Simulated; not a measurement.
**C6H16O4Zr: one molecule under many settings**

How do the results and run time of C6H16O4Zr respond when the settings are drawn wide?

Computed with an electronic-structure code, Gaussian basis. Level: the settings change from run to run.

## Step 1: The molecule

The geometry comes from an earlier relaxation with PBE0-D4 in a triple-zeta def2 set; it is a stationary point, not always the lowest conformer. Zr takes a core potential in def2 sets; no spin-orbit term is included.

SMILES `CC(C)[O][Zr]([OH])([OH])[O]C(C)C`, 27 atoms, charge 0, spin multiplicity 1.

Atoms are counted from 1 here; the program's logs count them from 0.

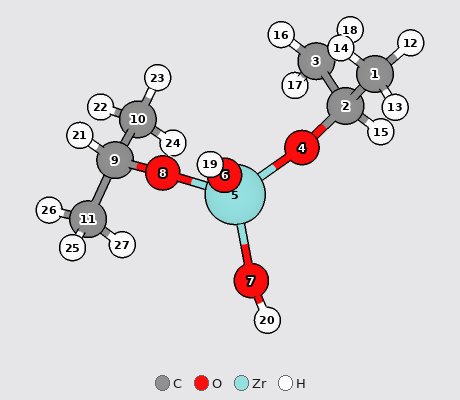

The structure; carbon grey, oxygen red, zirconium light teal, hydrogen white; atoms are numbered from 1 in the order of the file.

## Step 2: revPBE/def2-mTZVP

Options: atoms shaken by 0.15 Å.

in.yaml

```yaml
crystal:
  periodic: [false, false, false]
  atoms:
    - {symbol: C, position_ang: [-3.452647, 0.074678, -1.152067]}
    - {symbol: C, position_ang: [-2.141640, -1.228396, -1.156941]}
    - {symbol: C, position_ang: [-1.917835, -2.103100, 0.210291]}
    - {symbol: O, position_ang: [-1.159019, 0.094663, -1.364719]}
    - {symbol: Zr, position_ang: [0.300930, 1.203346, -0.994026]}
    - {symbol: O, position_ang: [-0.799652, 2.973166, -0.862882]}
    - {symbol: O, position_ang: [1.308339, 1.395156, -2.523525]}
    - {symbol: O, position_ang: [1.113435, 0.862319, 0.613971]}
    - {symbol: C, position_ang: [1.954356, 0.364647, 1.422653]}
    - {symbol: C, position_ang: [1.772176, -0.670709, 1.703417]}
    - {symbol: C, position_ang: [3.310890, 0.612959, 0.876363]}
    - {symbol: H, position_ang: [-4.103774, -0.797014, -1.525774]}
    - {symbol: H, position_ang: [-3.496736, 0.322546, -2.290320]}
    - {symbol: H, position_ang: [-3.748959, 0.476718, -0.449720]}
    - {symbol: H, position_ang: [-1.798882, -1.579265, -2.170304]}
    - {symbol: H, position_ang: [-2.048343, -1.019073, 1.011011]}
    - {symbol: H, position_ang: [-1.276448, -2.298279, -0.018853]}
    - {symbol: H, position_ang: [-2.614197, -2.322861, -0.150697]}
    - {symbol: H, position_ang: [-1.219208, 3.689975, -0.212327]}
    - {symbol: H, position_ang: [2.073206, 1.566279, -3.280903]}
    - {symbol: H, position_ang: [1.841453, 1.069147, 2.392234]}
    - {symbol: H, position_ang: [2.231473, -1.426050, 2.926266]}
    - {symbol: H, position_ang: [0.742828, -1.072169, 2.241405]}
    - {symbol: H, position_ang: [1.802031, -1.719455, 1.094053]}
    - {symbol: H, position_ang: [3.756972, 1.489299, 0.977988]}
    - {symbol: H, position_ang: [4.115311, 0.284023, 2.253820]}
    - {symbol: H, position_ang: [3.847138, 0.120048, 0.146419]}
basis:
  gaussian: {orbitals: def2-mTZVP}
hamiltonian: {xc: {name: revPBE}}
```

Launch:

```bash
> dft run in.yaml --threads 11 --pin off --events-out ev --progress --plain --max-ram 174080MiB --backend cuda --devices 0, --max-vram 75GiB
```

The program printed:

```text
Functional definition: revPBE
  name "revPBE"
  cite "Zhang & Yang, Phys. Rev. Lett. 80, 890 (1998) doi:10.1103/PhysRevLett.80.890"
  cite "Perdew, Burke & Ernzerhof, Phys. Rev. Lett. 77, 3865 (1996) doi:10.1103/PhysRevLett.77.3865"
  parameter kappa = 1.245
  parameter beta = 0.06672455060314922
  exchange = pbe_x(kappa = kappa, mu = beta*pi^2/3)
  correlation = pbe_c(beta = beta)
2737 factors; their error is unknown
mean field evaluation 1: about -15864.3184 eV, gradient 1.8e2 eV
mean field evaluation 2: about -15353.0152 eV, gradient 4.3e2 eV
mean field evaluation 4: about -15919.7616 eV, gradient 7.6e1 eV
mean field evaluation 8: about -15931.1283 eV, gradient 2.5e0 eV
mean field evaluation 16: about -15931.0379 eV, gradient 9.0e-2 eV
mean field -15931.03794645 eV, -585.4548460868 hartree, gradient 4.6e-5 eV, S^2 0.000000; 0 other end points of the search recorded, 0 dependent functions left out
reference -15931.03806195 eV, -585.4548503314 hartree; 48, 48 occupied and 243, 243 virtual orbitals, 2737 factors
Total energy: -15931.03806195 eV, -585.4548503314 hartree
```

Wall time 3.2 s (1 × H100 with 11 threads of AMD EPYC 7R13, shared host); peak host memory 0.89 GiB.

## Step 3: SVWN5/def2-mTZVP

This run has multiplicity 3, restricted open-shell orbitals, atoms shaken by 0.08 Å, the search for lower states set to light.

in.yaml

```yaml
crystal:
  periodic: [false, false, false]
  atoms:
    - {symbol: C, position_ang: [-3.490535, -0.167766, -1.251914]}
    - {symbol: C, position_ang: [-2.219091, -1.015249, -1.100371]}
    - {symbol: C, position_ang: [-2.052664, -1.782212, 0.073807]}
    - {symbol: O, position_ang: [-1.194294, -0.025745, -1.208224]}
    - {symbol: Zr, position_ang: [0.296471, 1.339328, -0.981463]}
    - {symbol: O, position_ang: [-0.688387, 3.214265, -0.721125]}
    - {symbol: O, position_ang: [1.359509, 1.473868, -2.416752]}
    - {symbol: O, position_ang: [1.141945, 0.980910, 0.584280]}
    - {symbol: C, position_ang: [2.127575, 0.445066, 1.645513]}
    - {symbol: C, position_ang: [1.621708, -0.902616, 1.880282]}
    - {symbol: C, position_ang: [3.534812, 0.624484, 1.207305]}
    - {symbol: H, position_ang: [-4.206018, -1.036115, -1.357611]}
    - {symbol: H, position_ang: [-3.456409, 0.395106, -2.182219]}
    - {symbol: H, position_ang: [-3.757938, 0.374964, -0.429491]}
    - {symbol: H, position_ang: [-1.958872, -1.704459, -2.170678]}
    - {symbol: H, position_ang: [-2.225477, -1.154291, 0.910224]}
    - {symbol: H, position_ang: [-1.031141, -2.377316, 0.091489]}
    - {symbol: H, position_ang: [-2.803485, -2.612883, 0.129230]}
    - {symbol: H, position_ang: [-1.059004, 3.873360, -0.402643]}
    - {symbol: H, position_ang: [1.799751, 1.367842, -3.438141]}
    - {symbol: H, position_ang: [1.926195, 0.985584, 2.422215]}
    - {symbol: H, position_ang: [2.102670, -1.361631, 2.748128]}
    - {symbol: H, position_ang: [0.617123, -0.886616, 2.269963]}
    - {symbol: H, position_ang: [1.730257, -1.644094, 1.094551]}
    - {symbol: H, position_ang: [3.843502, 1.448299, 0.846771]}
    - {symbol: H, position_ang: [4.167927, 0.101970, 1.915910]}
    - {symbol: H, position_ang: [3.689336, -0.096735, 0.262655]}
basis:
  gaussian: {orbitals: def2-mTZVP}
magnetization: {spin_polarized: false, initial_magnetization: 2}
hamiltonian: {xc: {name: SVWN5}}
scf: {lower_state_search: light}
```

Launched as before.

The program printed, shortened:

```text
Functional definition: SVWN5
  name "SVWN5"
  cite "Dirac, Proc. Camb. Phil. Soc. 26, 376 (1930) doi:10.1017/S0305004100016108"
  cite "Slater, Phys. Rev. 81, 385 (1951) doi:10.1103/PhysRev.81.385"
  cite "Vosko, Wilk & Nusair, Can. J. Phys. 58, 1200 (1980) doi:10.1139/p80-159"
[...]
2737 factors; their error is unknown
[...]
mean field -15831.95410622 eV, -581.8135821196 hartree, gradient 2.2e-6 eV, S^2 2.000000; 10 other end points of the search recorded, 0 dependent functions left out
reference -15831.95418567 eV, -581.8135850395 hartree; 49, 47 occupied and 242, 244 virtual orbitals, 2737 factors
Total energy: -15831.95418567 eV, -581.8135850395 hartree
```

It took 11 s on 1 × H100 with 11 threads of AMD EPYC 7R13, shared host; peak host memory 1 GiB.

## Step 4: rPW86-PBE/STO-3G

Set apart from the defaults: multiplicity 3, relativity set to scalar.

in.yaml

```yaml
crystal:
  periodic: [false, false, false]
  atoms:
    - {symbol: C, position_ang: [-3.485802, -0.268377, -1.291433]}
    - {symbol: C, position_ang: [-2.135279, -0.954759, -1.211336]}
    - {symbol: C, position_ang: [-2.006746, -1.822030, 0.026998]}
    - {symbol: O, position_ang: [-1.115816, -0.000686, -1.230773]}
    - {symbol: Zr, position_ang: [0.194191, 1.387231, -1.000149]}
    - {symbol: O, position_ang: [-0.708295, 3.078076, -0.728457]}
    - {symbol: O, position_ang: [1.341474, 1.470416, -2.556737]}
    - {symbol: O, position_ang: [1.252685, 0.958664, 0.546353]}
    - {symbol: C, position_ang: [2.069299, 0.465359, 1.566091]}
    - {symbol: C, position_ang: [1.617895, -0.928601, 1.960189]}
    - {symbol: C, position_ang: [3.520243, 0.493155, 1.124025]}
    - {symbol: H, position_ang: [-4.294523, -1.002592, -1.325795]}
    - {symbol: H, position_ang: [-3.545273, 0.354592, -2.185900]}
    - {symbol: H, position_ang: [-3.635254, 0.371466, -0.417435]}
    - {symbol: H, position_ang: [-2.013216, -1.592666, -2.099006]}
    - {symbol: H, position_ang: [-2.132180, -1.213583, 0.927073]}
    - {symbol: H, position_ang: [-1.022047, -2.291779, 0.065083]}
    - {symbol: H, position_ang: [-2.766184, -2.607771, 0.033014]}
    - {symbol: H, position_ang: [-1.028489, 3.922390, -0.430607]}
    - {symbol: H, position_ang: [1.772452, 1.398293, -3.401176]}
    - {symbol: H, position_ang: [1.955269, 1.128651, 2.435949]}
    - {symbol: H, position_ang: [2.213639, -1.310281, 2.793007]}
    - {symbol: H, position_ang: [0.568274, -0.920836, 2.260071]}
    - {symbol: H, position_ang: [1.728423, -1.612945, 1.114357]}
    - {symbol: H, position_ang: [3.813202, 1.505187, 0.838392]}
    - {symbol: H, position_ang: [4.178949, 0.155262, 1.927903]}
    - {symbol: H, position_ang: [3.663121, -0.161846, 0.260278]}
basis:
  gaussian: {orbitals: STO-3G}
magnetization: {spin_polarized: true, initial_magnetization: 2}
hamiltonian: {xc: {name: rPW86-PBE}, pseudopotentials: {relativity: scalar}}
output: {forces: true}
```

Launch:

```bash
> dft run in.yaml --threads 11 --pin off --events-out ev --progress --plain --max-ram 174080MiB --backend cpu
```

The program printed, shortened:

```text
Functional definition: rPW86-PBE
  name "rPW86-PBE"
  cite "Murray, Lee & Langreth, J. Chem. Theory Comput. 5, 2754 (2009) doi:10.1021/ct900365q"
  cite "Perdew, Burke & Ernzerhof, Phys. Rev. Lett. 77, 3865 (1996) doi:10.1103/PhysRevLett.77.3865"
  parent pbe
[...]
1285 factors; integrals over basis functions are off by at most 7.4e-5 eV
[...]
mean field -111068.90794938 eV, -4081.7070819299 hartree, gradient 2.4e-6 eV, S^2 2.001493; 10 other end points of the search recorded, 0 dependent functions left out
[...]
reference -111068.90808093 eV, -4081.7070867643 hartree; 63, 61 occupied and 30, 32 virtual orbitals, 1285 factors
Total energy: -111068.90808093 eV, -4081.7070867643 hartree
Relativity: scalar
Atom 0 at    -3.485802    -0.268377    -1.291433 Å, force    -1.270071     0.565350     0.066627 eV/Å
[...]
Atom 17 at    -2.766184    -2.607771     0.033014 Å, force    -0.401469    -0.471205     0.060911 eV/Å
Atom 18 at    -1.028489     3.922390    -0.430607 Å, force    -1.402134     3.856687     1.467675 eV/Å
Atom 19 at     1.772452     1.398293    -3.401176 Å, force     1.883004    -0.408455    -3.871459 eV/Å
Atom 20 at     1.955269     1.128651     2.435949 Å, force    -0.114259     0.584323     0.966870 eV/Å
Atom 21 at     2.213639    -1.310281     2.793007 Å, force     0.296930    -0.273372     0.474337 eV/Å
Atom 22 at     0.568274    -0.920836     2.260071 Å, force    -0.583358     0.022706     0.177212 eV/Å
Atom 23 at     1.728423    -1.612945     1.114357 Å, force     0.059095    -0.345697    -0.416106 eV/Å
Atom 24 at     3.813202     1.505187     0.838392 Å, force     0.166197     0.549349    -0.141425 eV/Å
Atom 25 at     4.178949     0.155262     1.927903 Å, force     0.372591    -0.169151     0.419415 eV/Å
Atom 26 at     3.663121    -0.161846     0.260278 Å, force     0.129213    -0.322229    -0.424647 eV/Å
Dipole moment:    -0.016475    -0.103157     0.074319 e Å
```

It took 36 s on 11 threads of AMD EPYC 7R13, shared host; peak memory 0.63 GiB.

Largest force 4.664 eV/Å, dipole 0.62 D, ⟨S²⟩ 2.001.

## Step 5: PBE0/ANO-RCC-VTZP

This run has atoms shaken by 0.03 Å, D4 dispersion, relativity set to none, high accuracy.

in.yaml

```yaml
crystal:
  periodic: [false, false, false]
  atoms:
    - {symbol: C, position_ang: [-3.432207, -0.282108, -1.252889]}
    - {symbol: C, position_ang: [-2.101044, -0.898394, -1.223005]}
    - {symbol: C, position_ang: [-2.060848, -1.796276, 0.031649]}
    - {symbol: O, position_ang: [-1.160256, -0.005743, -1.274858]}
    - {symbol: Zr, position_ang: [0.184779, 1.404954, -0.995976]}
    - {symbol: O, position_ang: [-0.687149, 3.059002, -0.751297]}
    - {symbol: O, position_ang: [1.294327, 1.503198, -2.606869]}
    - {symbol: O, position_ang: [1.209668, 0.952567, 0.575364]}
    - {symbol: C, position_ang: [2.036733, 0.511828, 1.547850]}
    - {symbol: C, position_ang: [1.628054, -0.915849, 1.938527]}
    - {symbol: C, position_ang: [3.541851, 0.479260, 1.121883]}
    - {symbol: H, position_ang: [-4.354834, -1.014644, -1.295004]}
    - {symbol: H, position_ang: [-3.522403, 0.380402, -2.222889]}
    - {symbol: H, position_ang: [-3.637852, 0.371885, -0.446806]}
    - {symbol: H, position_ang: [-1.942713, -1.569011, -2.116562]}
    - {symbol: H, position_ang: [-2.098669, -1.230901, 0.922243]}
    - {symbol: H, position_ang: [-0.988518, -2.335657, 0.055227]}
    - {symbol: H, position_ang: [-2.728497, -2.592634, 0.011322]}
    - {symbol: H, position_ang: [-1.061995, 3.899474, -0.469212]}
    - {symbol: H, position_ang: [1.811536, 1.383179, -3.388658]}
    - {symbol: H, position_ang: [1.924650, 1.103884, 2.469275]}
    - {symbol: H, position_ang: [2.187533, -1.315989, 2.762938]}
    - {symbol: H, position_ang: [0.600592, -0.922317, 2.266195]}
    - {symbol: H, position_ang: [1.780913, -1.638338, 1.078470]}
    - {symbol: H, position_ang: [3.761049, 1.511024, 0.862210]}
    - {symbol: H, position_ang: [4.138167, 0.131442, 1.904376]}
    - {symbol: H, position_ang: [3.673114, -0.116506, 0.242171]}
basis:
  gaussian: {orbitals: ANO-RCC-VTZP}
hamiltonian: {xc: {name: PBE0}, dispersion: d4, pseudopotentials: {relativity: none}}
accuracy: high
```

Launch:

```bash
> dft run in.yaml --threads 11 --pin off --events-out ev --progress --plain --max-ram 174080MiB --backend cuda --devices 0, --max-vram 75GiB
```

The program printed, shortened:

```text
Functional definition: PBE0
  name "PBE0"
  cite "Adamo & Barone, J. Chem. Phys. 110, 6158 (1999) doi:10.1063/1.478522"
  cite "Perdew, Burke & Ernzerhof, Phys. Rev. Lett. 77, 3865 (1996) doi:10.1103/PhysRevLett.77.3865"
  parent pbe
[...]
11463 factors; integrals over basis functions are off by at most 4.5e-9 eV
[...]
mean field -109755.82224737 eV, -4033.4520724224 hartree, gradient 5.6e-8 eV, S^2 0.000000; 0 other end points of the search recorded, 0 dependent functions left out
reference -109755.82225566 eV, -4033.4520727272 hartree; 62, 62 occupied and 530, 530 virtual orbitals, 11463 factors
WARN: the results are in doubt because the basis set is contracted for relativity, which is off
Total energy: -109756.39149288 eV, -4033.4729918091 hartree
In doubt: the basis set is contracted for relativity, which is off
```

Wall time 63 s (1 × H100 with 11 threads of AMD EPYC 7R13, shared host); peak host memory 3.5 GiB.

## Step 6: PBE/x2c-TZVPPall

Options: multiplicity 3, coordinates scaled by 0.96.

in.yaml

```yaml
crystal:
  periodic: [false, false, false]
  atoms:
    - {symbol: C, position_ang: [-3.346370, -0.257642, -1.239776]}
    - {symbol: C, position_ang: [-2.049867, -0.916569, -1.162882]}
    - {symbol: C, position_ang: [-1.926476, -1.749149, 0.025918]}
    - {symbol: O, position_ang: [-1.071184, -0.000659, -1.181542]}
    - {symbol: Zr, position_ang: [0.186423, 1.331742, -0.960143]}
    - {symbol: O, position_ang: [-0.679963, 2.954953, -0.699319]}
    - {symbol: O, position_ang: [1.287815, 1.411599, -2.454467]}
    - {symbol: O, position_ang: [1.202578, 0.920318, 0.524499]}
    - {symbol: C, position_ang: [1.986527, 0.446745, 1.503448]}
    - {symbol: C, position_ang: [1.553179, -0.891457, 1.881782]}
    - {symbol: C, position_ang: [3.379433, 0.473429, 1.079064]}
    - {symbol: H, position_ang: [-4.122742, -0.962488, -1.272763]}
    - {symbol: H, position_ang: [-3.403462, 0.340408, -2.098464]}
    - {symbol: H, position_ang: [-3.489843, 0.356607, -0.400737]}
    - {symbol: H, position_ang: [-1.932687, -1.528960, -2.015046]}
    - {symbol: H, position_ang: [-2.046893, -1.165040, 0.889990]}
    - {symbol: H, position_ang: [-0.981165, -2.200108, 0.062480]}
    - {symbol: H, position_ang: [-2.655537, -2.503460, 0.031693]}
    - {symbol: H, position_ang: [-0.987350, 3.765494, -0.413382]}
    - {symbol: H, position_ang: [1.701554, 1.342362, -3.265129]}
    - {symbol: H, position_ang: [1.877058, 1.083505, 2.338511]}
    - {symbol: H, position_ang: [2.125093, -1.257869, 2.681287]}
    - {symbol: H, position_ang: [0.545543, -0.884003, 2.169668]}
    - {symbol: H, position_ang: [1.659287, -1.548427, 1.069782]}
    - {symbol: H, position_ang: [3.660674, 1.444979, 0.804857]}
    - {symbol: H, position_ang: [4.011791, 0.149052, 1.850787]}
    - {symbol: H, position_ang: [3.516596, -0.155372, 0.249867]}
basis:
  gaussian: {orbitals: x2c-TZVPPall}
magnetization: {spin_polarized: true, initial_magnetization: 2}
hamiltonian: {xc: {name: PBE}}
output: {forces: true}
```

The command is unchanged.

The program printed, shortened:

```text
Functional definition: PBE
  name "PBE"
  cite "Perdew, Burke & Ernzerhof, Phys. Rev. Lett. 77, 3865 (1996) doi:10.1103/PhysRevLett.77.3865"
  parent pbe
[...]
3167 factors; their error is unknown
[...]
mean field -112575.62600293 eV, -4137.0779491078 hartree, gradient 3.1e-6 eV, S^2 2.002420; 20 other end points of the search recorded, 0 dependent functions left out
[...]
reference -112575.62609368 eV, -4137.0779524428 hartree; 63, 61 occupied and 550, 552 virtual orbitals, 3167 factors
Total energy: -112575.62609368 eV, -4137.0779524428 hartree
Relativity: scalar
Atom 0 at    -3.346370    -0.257642    -1.239776 Å, force    -0.592139     0.255190     0.148846 eV/Å
Atom 1 at    -2.049867    -0.916569    -1.162882 Å, force    -0.521556     0.072310    -1.119302 eV/Å
Atom 2 at    -1.926476    -1.749149     0.025918 Å, force     0.254862    -0.619619     0.964633 eV/Å
[...]
Atom 17 at    -2.655537    -2.503460     0.031693 Å, force    -1.348184    -1.291930    -0.137624 eV/Å
Atom 18 at    -0.987350     3.765494    -0.413382 Å, force    -1.189428     3.045539     1.051425 eV/Å
Atom 19 at     1.701554     1.342362    -3.265129 Å, force     1.587354    -0.245883    -3.032941 eV/Å
Atom 20 at     1.877058     1.083505     2.338511 Å, force    -0.378183     1.041025     1.584980 eV/Å
Atom 21 at     2.125093    -1.257869     2.681287 Å, force     1.096927    -0.507597     1.430607 eV/Å
Atom 22 at     0.545543    -0.884003     2.169668 Å, force    -1.826531     0.015779     0.537171 eV/Å
Atom 23 at     1.659287    -1.548427     1.069782 Å, force     0.180115    -1.153192    -1.435411 eV/Å
Atom 24 at     3.660674     1.444979     0.804857 Å, force     0.508914     1.757663    -0.512505 eV/Å
Atom 25 at     4.011791     0.149052     1.850787 Å, force     1.109380    -0.602534     1.413432 eV/Å
Atom 26 at     3.516596    -0.155372     0.249867 Å, force     0.358470    -1.077557    -1.473309 eV/Å
Dipole moment:    -0.075973    -0.559962     0.395975 e Å
```

It took 44 s on 1 × H100 with 11 threads of AMD EPYC 7R13, shared host; peak host memory 2 GiB.

Largest force 3.434 eV/Å, dipole 3.31 D, ⟨S²⟩ 2.002.

## Step 7: wB97X/ANO-RCC-VTZP

Set apart from the defaults: charge +1, multiplicity 2, relativity set to scalar.

in.yaml

```yaml
crystal:
  periodic: [false, false, false]
  atoms:
    - {symbol: C, position_ang: [-3.485802, -0.268377, -1.291433]}
    - {symbol: C, position_ang: [-2.135279, -0.954759, -1.211336]}
    - {symbol: C, position_ang: [-2.006746, -1.822030, 0.026998]}
    - {symbol: O, position_ang: [-1.115816, -0.000686, -1.230773]}
    - {symbol: Zr, position_ang: [0.194191, 1.387231, -1.000149]}
    - {symbol: O, position_ang: [-0.708295, 3.078076, -0.728457]}
    - {symbol: O, position_ang: [1.341474, 1.470416, -2.556737]}
    - {symbol: O, position_ang: [1.252685, 0.958664, 0.546353]}
    - {symbol: C, position_ang: [2.069299, 0.465359, 1.566091]}
    - {symbol: C, position_ang: [1.617895, -0.928601, 1.960189]}
    - {symbol: C, position_ang: [3.520243, 0.493155, 1.124025]}
    - {symbol: H, position_ang: [-4.294523, -1.002592, -1.325795]}
    - {symbol: H, position_ang: [-3.545273, 0.354592, -2.185900]}
    - {symbol: H, position_ang: [-3.635254, 0.371466, -0.417435]}
    - {symbol: H, position_ang: [-2.013216, -1.592666, -2.099006]}
    - {symbol: H, position_ang: [-2.132180, -1.213583, 0.927073]}
    - {symbol: H, position_ang: [-1.022047, -2.291779, 0.065083]}
    - {symbol: H, position_ang: [-2.766184, -2.607771, 0.033014]}
    - {symbol: H, position_ang: [-1.028489, 3.922390, -0.430607]}
    - {symbol: H, position_ang: [1.772452, 1.398293, -3.401176]}
    - {symbol: H, position_ang: [1.955269, 1.128651, 2.435949]}
    - {symbol: H, position_ang: [2.213639, -1.310281, 2.793007]}
    - {symbol: H, position_ang: [0.568274, -0.920836, 2.260071]}
    - {symbol: H, position_ang: [1.728423, -1.612945, 1.114357]}
    - {symbol: H, position_ang: [3.813202, 1.505187, 0.838392]}
    - {symbol: H, position_ang: [4.178949, 0.155262, 1.927903]}
    - {symbol: H, position_ang: [3.663121, -0.161846, 0.260278]}
basis:
  gaussian: {orbitals: ANO-RCC-VTZP}
total_charge: 1
magnetization: {spin_polarized: true, initial_magnetization: 1}
hamiltonian: {xc: {name: wB97X}, pseudopotentials: {relativity: scalar}}
```

Launched as before.

The program printed, shortened:

```text
Functional definition: wB97X
  name "wB97X"
  cite "Chai & Head-Gordon, J. Chem. Phys. 128, 084106 (2008) doi:10.1063/1.2834918"
  cite "Becke, J. Chem. Phys. 107, 8554 (1997) doi:10.1063/1.475007"
[...]
  # The coefficients of nought are those of the uniform gas.
[...]
      + exact_x_lr(omega)
[...]
      + integral(e_c_pw_opposite_spin*poly(b97_u_opposite, 1, cos1, cos2, cos3, cos4))
3738 factors; their error is unknown
1027 factors; integrals over basis functions are off by at most 1.1e-5 eV
[...]
mean field -112599.23121432 eV, -4137.9454246263 hartree, gradient 5.2e-6 eV, S^2 0.775736; 6 other end points of the search recorded, 0 dependent functions left out
reference -112599.23113236 eV, -4137.9454216142 hartree; 62, 61 occupied and 530, 531 virtual orbitals, 3738 factors
Total energy: -112599.23113236 eV, -4137.9454216142 hartree
Relativity: scalar
```

Wall time 34 s (1 × H100 with 11 threads of AMD EPYC 7R13, shared host); peak host memory 2.4 GiB.

⟨S²⟩ 0.776.

(Continued in part 2 of 2.)
